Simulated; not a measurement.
# Bands by layer and vacuum level of the (111) face of CsCl-type TiAl (slab Ti9Al8), part 3 of 3

How far below the vacuum do the levels of the (111) face of CsCl-type TiAl (slab Ti9Al8) lie, and where along the normal do they sit?

DFT, PBEsol, plane-wave PAW, default files, scalar-relativistic (the session's first sound run).

So far, work function, upper face (eV): step 2 (relaxing the atoms) 3.25; step 3 (layer-resolved bands, DOS and potential) 3.25.

### Step 4. With r²SCAN

This step: DFT, r2SCAN, plane-wave PAW, default files, scalar-relativistic.

The run is repeated with r²SCAN on the same cell, to see how much the levels hang on the functional.

File input.yaml:

```yaml
crystal:
  lattice:
    - [4.4958754245, 0.0, 0.0]
    - [2.2479377122, 3.8935423298, 0.0]
    - [0.0, 0.0, 27.6834676494]
  atoms:
    - { symbol: Ti, position: [0.0, 0.0, 0.7553595876] }
    - { symbol: Al, position: [0.3333333333, 0.3333333333, 0.7355387746] }
    - { symbol: Ti, position: [0.6666666667, 0.6666666667, 0.7009796557] }
    - { symbol: Al, position: [0.0, 0.0, 0.6622942999] }
    - { symbol: Ti, position: [0.3333333333, 0.3333333333, 0.6313311518] }
    - { symbol: Al, position: [0.6666666667, 0.6666666667, 0.599451059] }
    - { symbol: Ti, position: [0.0, 0.0, 0.566300706] }
    - { symbol: Al, position: [0.3333333333, 0.3333333333, 0.533150353] }
    - { symbol: Ti, position: [0.6666666667, 0.6666666667, 0.5] }
    - { symbol: Al, position: [0.0, 0.0, 0.466849647] }
    - { symbol: Ti, position: [0.3333333333, 0.3333333333, 0.433699294] }
    - { symbol: Al, position: [0.6666666667, 0.6666666667, 0.400548941] }
    - { symbol: Ti, position: [0.0, 0.0, 0.3686688482] }
    - { symbol: Al, position: [0.3333333333, 0.3333333333, 0.3377057001] }
    - { symbol: Ti, position: [0.6666666667, 0.6666666667, 0.2990203443] }
    - { symbol: Al, position: [0.0, 0.0, 0.2644612254] }
    - { symbol: Ti, position: [0.3333333333, 0.3333333333, 0.2446404124] }
kpoints:
  mp_grid: { grid: [12, 12, 1] }
scf:
  occupations: { method: fermi_dirac, width: 0.05 }
  n_extra_bands: 17
hamiltonian:
  xc: r2scan
  pseudopotentials: { kind: paw }
output:
  forces: true
  write_potential: true
  volumetric_format: []
  eigenstates:
    kpoints:
      - [-0.33333333, 0.33333333, 0.0]
      - [-0.375, 0.3125, 0.0]
      - [-0.41666667, 0.29166667, 0.0]
      - [-0.45833333, 0.27083333, 0.0]
      - [0.5, 0.25, 0.0]
      - [0.45833333, 0.22916667, 0.0]
      # [... 30 more points ...]
      - [-0.375, 0.25, 0.0]
      - [-0.35416667, 0.29166667, 0.0]
    e_range: [-8.0, 4.0]
    unfold:
      supercell_matrix: [[1, 0, 0], [0, 1, 0], [0, 0, 1]]
      layers:
        axis: 3
        edges: [0.10015, 0.318363, 0.426276, 0.573724, 0.681635, 0.899848]
```

Launch:

```console
> dft run input.yaml --threads 4 --pin off --max-ram 14336MiB --backend cpu --events-out ev --progress --plain --runs-dir out
```

Numbers of over 12 decimals in the logs are rounded to 6 here.

Log:

```text
[...]
Crystal: 17 atoms, lattice volume = 484.596 Å³
Basis set: ecut = 500 eV, 12299 PW (Γ), exchange–correlation on 144×144×864 points (64 copies of the dense FFT grid, shifted against one another)
Bands: 83, of which v1, the nominal top of the filled ones, is band 66 counted from 1 (65 counted from 0)
Symmetry: 12 space group operations
[...]
k-points: 19 of 144
[...]
SCF iter   1: F=—  HF=-26863.156669 eV  |F-HF|=—  |Δ(HF+E_count)|=         —  Δρ=9.46e-3  dr2=1.01e0  dr2_τ=1.54e-1  ethr=1.77e-3  ⟨swp⟩=8.2  Hψ=7448  notcnv=0
[...]
SCF iter   9: F=-26863.403397 eV  HF=-26863.403397 eV  |F-HF|=3.41e-8  |Δ(HF+E_count)|=   2.16e-8  Δρ=1.33e-6  dr2=4.07e-8  dr2_τ=5.80e-10  ethr=7.58e-11  ⟨swp⟩=13.9  Hψ=12567  notcnv=0
SCF 1 converged in 9 iterations: F = -26863.403397 eV  dr2 = 4.07e-8
[...]
SCF converged after 9 iterations
Free energy (F): -26863.403397 eV
[...]
Internal energy: -26863.258138 eV  (E = F + TS)
E sigma→0 (E₀):  -26863.330768 eV
Entropy (-TS):   -0.145260 eV (-8.545 meV/atom)
Fermi energy:    5.202291 eV
[...]
--- Forces (eV/Å), atoms counted from 1 ---
  atom   1  Ti     0.00000000     0.00000000     0.21589620
  atom   2  Al    -0.00000000     0.00000000    -0.00895891
  atom   3  Ti     0.00000000     0.00000000    -0.05389868
  atom   4  Al     0.00000000    -0.00000000    -0.00687648
  atom   5  Ti     0.00000000     0.00000000     0.08288690
  atom   6  Al     0.00000000     0.00000000     0.12669854
  atom   7  Ti    -0.00000000    -0.00000000    -0.29306278
  atom   8  Al    -0.00000000     0.00000000    -0.13807144
  atom   9  Ti     0.00000000     0.00000000     0.00000000
  atom  10  Al     0.00000000     0.00000000     0.13807144
  atom  11  Ti     0.00000000     0.00000000     0.29306278
  atom  12  Al    -0.00000000     0.00000000    -0.12669854
  atom  13  Ti    -0.00000000     0.00000000    -0.08288690
  atom  14  Al    -0.00000000     0.00000000     0.00687648
  atom  15  Ti    -0.00000000     0.00000000     0.05389868
  atom  16  Al     0.00000000    -0.00000000     0.00895891
  atom  17  Ti    -0.00000000    -0.00000000    -0.21589620
  max |Σ_I F_I| component: 5.55e-17 eV/Å
--- Band table (eV; the first three rows and the last of 19) ---
  k-point 0: bands = [... 62 lower, 4.4008, 5.0991, 5.1391, 5.3201, 5.5344, 5.8326, 5.8326, 5.9297, ... 13 higher]
  k-point 1: bands = [... 62 lower, 4.4324, 5.2468, 5.2676, 5.4323, 5.4974, 5.6551, 5.6870, 5.9447, ... 13 higher]
  k-point 2: bands = [... 62 lower, 4.5233, 5.1802, 5.3979, 5.4339, 5.5097, 5.6351, 5.6685, 5.8169, ... 13 higher]
  k-point 18: bands = [... 62 lower, 4.8045, 4.8434, 4.9026, 4.9435, 4.9435, 5.1181, 5.1181, 5.2485, ... 13 higher]
```

Wall time 85 s (4 threads of Arm Neoverse V2, shared host); peak memory 2.7 GiB.

This step gave:

```yaml
free_energy: -26863.4034 eV
energy_at_zero_smearing: -26863.3308 eV
smearing_term_ts: 0.1453 eV
fermi_energy: 5.202 eV
work_function_upper_face: 3.108 eV
work_function_lower_face: 3.108 eV
```

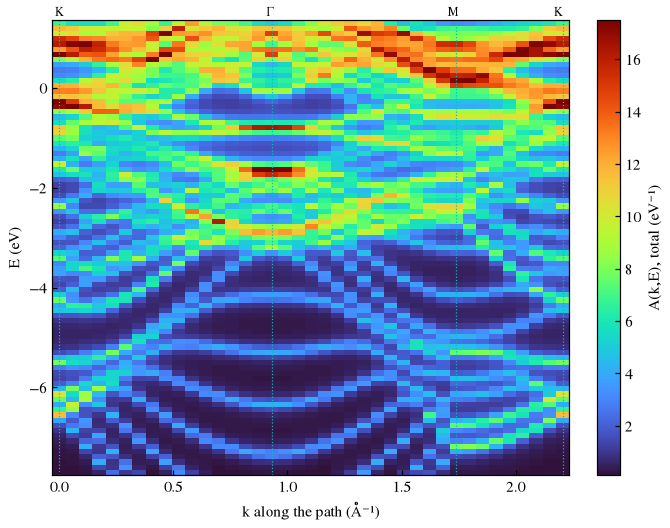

A(k,E), total over k along the path and E. Zero: Fermi level.

Peaks of A(k,E) at the labelled points: for each region the eleven nearest the zero at most, each over 6 % of that point's highest, and the highest may be left out; weight and spread sum the levels within three half widths or 0.3 eV, so near peaks share levels. Peaks of the spectral function, the first 40 of 93 rows:

```csv
point,weight on,E (eV),A (1/eV),weight near the peak,rms spread of levels (eV)
K,total,-1.68,6.198,3,0.078
K,total,-1.54,9.414,3,0.078
K,total,-1.14,6.273,3,0.1
K,total,-0.92,11.24,5,0.13
K,total,-0.8,11.3,4,0.071
K,total,-0.3,17.88,8,0.119
K,total,-0.08,13.38,8,0.148
K,total,0.02,12.09,6,0.125
K,total,0.66,18.59,7,0.108
K,total,0.92,17.47,11,0.183
K,total,1.16,12.25,7,0.133
K,top,-2.92,1.005,0.223,0
K,top,-2.36,1.876,0.452,0
K,top,-1.68,1.2,0.54,0.08
K,top,-1.54,1.638,0.54,0.08
K,top,-0.92,2.811,1.121,0.111
K,top,-0.8,2.602,0.99,0.071
K,top,-0.4,3.872,0.938,0.038
K,top,-0.08,4.185,1.457,0.099
K,top,0.68,2.001,1.253,0.124
K,top,0.96,4.699,1.994,0.147
K,top,1.14,2.437,1.606,0.097
K,middle,-3.38,1.424,0.318,0
K,middle,-2.92,1.324,0.296,0
K,middle,-2.36,2.274,0.545,0
K,middle,-1.68,1.853,0.887,0.078
K,middle,-1.54,2.723,0.887,0.078
K,middle,-1.14,2.22,0.685,0.1
K,middle,-0.8,2.391,0.683,0.068
K,middle,-0.26,7.69,2.208,0.052
K,middle,0.66,6.148,2.387,0.109
K,middle,0.88,4.486,3.128,0.197
K,middle,1.2,4.744,2.21,0.15
Γ,total,-2.42,9.14,2,0
Γ,total,-2,9.951,4,0.138
Γ,total,-1.66,21.11,6,0.037
Γ,total,-0.8,16.46,4,0
Γ,total,-0.08,8.837,3,0.096
Γ,total,0.12,6.353,4,0.172
Γ,total,0.34,6.165,4,0.216
```

The planar mean, electrostatic potential oscillates, so the rows of the table below give means over windows of 1.79 Å about each position, cut where the curve ends. Its maxima inside the range that stand out by 2 % of the span (Å: eV): 7.6: -6.49, 9.2: -4.35, 11.2: -5.07, 12.9: -4.89, 14.7: -4.89, 16.5: -5.07, 18.5: -4.35, 20.1: -6.49. Its minima: 7.0: -7.25, 7.9: -6.71, 10.1: -7.40, 11.8: -7.04, 14.1: -7.04, 15.9: -7.04, 17.6: -7.40, 19.7: -6.71, 20.6: -7.25.

From the Fermi level. Table of planar mean, electrostatic potential by z; means over each step:

```csv
z (Å),"planar mean, electrostatic potential (eV)"
0.90,3.11
2.69,3.10
4.47,2.91
6.27,-2.73
8.05,-6.28
9.84,-6.27
11.63,-6.36
13.43,-6.29
15.21,-6.29
17.00,-6.51
18.79,-5.60
20.59,-6.14
22.38,1.79
24.16,3.09
25.96,3.11
```

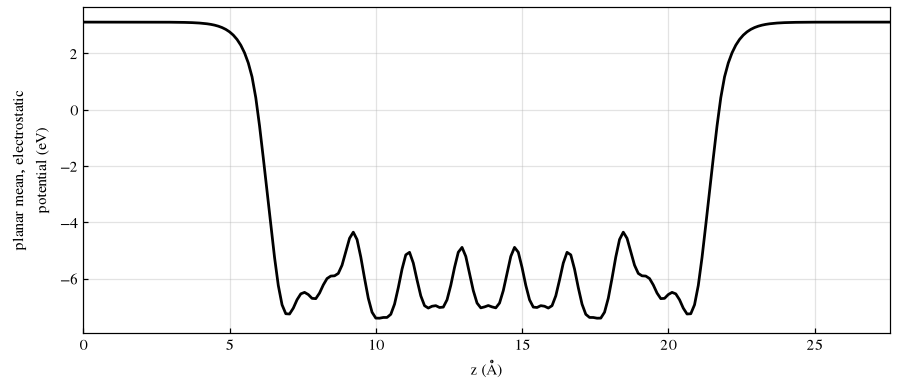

Planar mean, electrostatic potential, plotted against z.

Levels are drawn here with a half width of 0.08 eV, so heights of A(k,E) don't compare between steps with other widths.

The two runs compared:

```csv
quantity,this run,base run,difference
"work function, upper face (eV)",3.1079,3.2542,-0.146
"work function, lower face (eV)",3.1079,3.2542,-0.146
```

One result that differs is the work function, upper face, 3.11 eV against 3.25 eV.

### Step 5. Results

| Property | Result |
| --- | --- |
| work function | 3.25 eV |
| Ti 3d centre of the filled part above −10 eV, from the plotted curve, middle | -1.81 eV |
| Ti 3d centre of the filled part above −10 eV, from the plotted curve, layer 1 | -1.23 eV |
| Ti 3d centre of the filled part above −10 eV, from the plotted curve, layer 3 | -1.50 eV |

In words: The Fermi level of the (111) face of CsCl-type TiAl (slab Ti9Al8) lies 3.25 eV below the vacuum. Only the strongest levels a point were stored, too few to count surface states. At 21.2 eV the valence spectrum has its highest listed peak within 10.5 eV at 0.4 eV (Ti 3d). At 1486.7 eV the valence spectrum has its highest listed peaks within 10.5 eV at 0.2 eV (Ti 3d), 0.4 eV (Ti 3d), 1.6 eV (Ti 3d), 2.0 eV (Ti 3d) and 5.0 eV (Al 3s). The shell named is the one with most of the intensity, cross sections included, not always the one with most states there. In the main run, from 1486.7 eV towards hard X-rays the Ti 4s share grows by 25 points, as its cross section falls more slowly with photon energy than those of the shells it gains on. With r²SCAN, the work function moves from 3.25 to 3.11 eV. The structure comes from a computed Materials Project entry, not from a measurement.

[Logs are printed without paths, hosts, clocks, repeated set-up lines and the standing remarks that a program may print on its own settings, such as how far it seeks lower states.]

[Hosts, paths, dates, database ids (printed as entryN), source tags and the programs' standing remarks are cut or masked in the printed files.]

[Maps of the electrostatic potential energy from the program leave out the sawtooth potential of an applied field or a dipole correction, so their vacuum need not be flat; work functions include it.]
